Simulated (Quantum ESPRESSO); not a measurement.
**Mg: 7 runs along one coordinate**

System: Mg (P6₃/mmc, 4 atoms in the cell).
Method: Kohn-Sham DFT of a periodic cell, PBEsol, GBRV 1.5 PBEsol, no spin polarisation (Quantum ESPRESSO 7.5).

The 7 runs differ only in the geometry, by an even scaling of the cell at fixed fractional positions. The structure derives from a Materials Project entry.

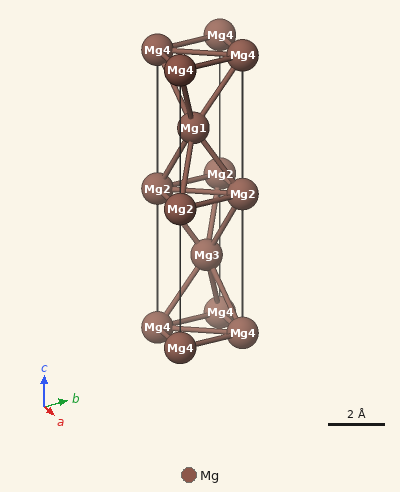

Figure 1. The structure of run 4 (ball-and-stick view of the cell of the calculation, seen slightly off an axis; atoms are numbered from 1 in the order of the input). An atom can appear more than once, as a periodic image.

## The input of run 4
```
&CONTROL
  calculation = 'scf'
  prefix = 'pwscf'
  outdir = './tmp'
  pseudo_dir = './pseudo'
  tprnfor = .true.
  tstress = .true.
  disk_io = 'low'
/
&SYSTEM
  ibrav = 0
  celldm(1) = 8
  nat = 4
  ntyp = 1
  ecutwfc = 45
  ecutrho = 360
  nbnd = 28
  occupations = 'smearing'
  smearing = 'fd'
  degauss = 0.00367493
/
&ELECTRONS
  conv_thr = 8d-10
  electron_maxstep = 120
  mixing_beta = 0.5
/
ATOMIC_SPECIES
Mg    24.3050 mg_pbesol_v1.4.uspp.F.UPF
CELL_PARAMETERS alat
  0.7504164248161   0.0000000000000   0.0000000000000
 -0.3752082124081   0.6498796873039   0.0000000000000
  0.0000000000000   0.0000000000000   2.4374778895882
ATOMIC_POSITIONS crystal
Mg     0.6666666667    0.3333333333    0.7500000000
Mg     0.0000000000    0.0000000000    0.5000000000
Mg     0.3333333333    0.6666666667    0.2500000000
Mg     0.0000000000    0.0000000000    0.0000000000
K_POINTS automatic
10 10 3 0 0 0
```

## File pp_density.in of run 4
```
&INPUTPP
  prefix = 'pwscf'
  outdir = './tmp'
  filplot = 'density.dat'
  plot_num = 0
/
&PLOT
  nfile = 1
  filepp(1) = 'density.dat'
  iflag = 3
  output_format = 6
  fileout = 'density.cube'
/
```

## File pp_potential.in of run 4
```
&INPUTPP
  prefix = 'pwscf'
  outdir = './tmp'
  filplot = 'potential.dat'
  plot_num = 11
/
&PLOT
  nfile = 1
  filepp(1) = 'potential.dat'
  iflag = 3
  output_format = 6
  fileout = 'potential.cube'
/
```

Command:
```bash
OMP_NUM_THREADS=1 mpirun -n 2 pw.x -nk 2 -in pw.in > pw.out
OMP_NUM_THREADS=1 mpirun -n 1 pp.x -in pp_density.in > pp_density.out
OMP_NUM_THREADS=1 mpirun -n 1 pp.x -in pp_potential.in > pp_potential.out
```

Lattice vectors (Å) and fractional positions of run 4:
```
   3.176826    0.000000    0.000000
  -1.588413    2.751212    0.000000
   0.000000    0.000000   10.318862
Mg  0.666667  0.333333  0.750000
Mg  0.000000  0.000000  0.500000
Mg  0.333333  0.666667  0.250000
Mg  0.000000  0.000000  0.000000
```

Run 6 has the same physical settings and fractional positions; its lattice vectors (Å) are:
```
   3.218631    0.000000    0.000000
  -1.609316    2.787416    0.000000
   0.000000    0.000000   10.454652
```

## Results, with one run withheld

```tsv
run	volume per atom (Å³)	free energy per atom, from the lowest run given (meV)	pressure (GPa)
1	21.194	11.81	2.67
2	21.645	5.39	1.72
3	22.096	1.55	0.86
4	22.547	0.00	0.07
5	22.998	0.56	−0.63
6	23.449	?	?
7	23.900	7.21	−1.86
```

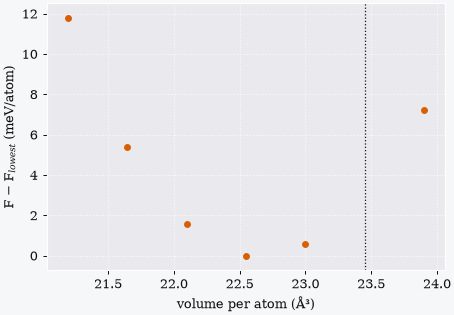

Figure 2. Free energy per atom of the runs given; the dotted line marks run 6.

What should run 6 give?

A cubic polynomial in V^(−2/3) (the Birch–Murnaghan form), fitted to the 6 runs given, misses them by at most 0.01 meV per atom. With x = V^(−2/3) − 0.12597 Å⁻², it reads F = 0.35483 + 774.54 x + 3.7255e+05 x² − 1.1528e+05 x³ (meV per atom). At run 6 it gives 3.02 meV per atom, and the run itself gives 3.02. The slope of the fit gives a pressure −dF/dV of −1.19 GPa there, and the run prints −1.27 GPa. The two needn't agree exactly: the fit is approximate, and the printed stress is taken on a finite basis. The fit has its minimum at 22.646 Å³ per atom, where V d²F/dV² gives 36.6 GPa. Cell shape and fractional positions are held, so this is the stiffness under even scaling; the relaxed bulk modulus wasn't computed.

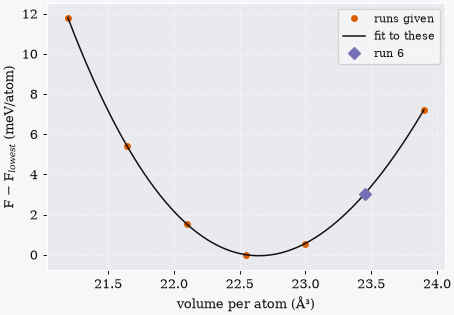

Figure 3. The fit and the withheld run.

## Some lines of the output (run 6)
```
[...]
     unit-cell volume          =     632.9644 (a.u.)^3
     number of k points=    28  Fermi-Dirac smearing, width (Ry)=  0.0037
     total energy              =    -500.41447027 Ry
     total energy              =    -500.46225365 Ry
     total energy              =    -500.46596113 Ry
     total energy              =    -500.46610408 Ry
     total energy              =    -500.46610681 Ry
     total energy              =    -500.46610689 Ry
     total energy              =    -500.46610690 Ry
     the Fermi energy is     5.3009 ev
!    total energy              =    -500.46610690 Ry
     The total energy is F=E-TS. E is the sum of the following terms:
     Computing stress (Cartesian axis) and pressure
          total   stress  (Ry/bohr**3)                   (kbar)     P=      -12.72
```

Timing: 7 timed runs behind this (PBEsol single point; inputs of 4 atoms) took 21 to 28 s of wall time each (median 23 s), on 2 MPI ranks of Arm Neoverse V1. The hosts were shared, so the times are rough.
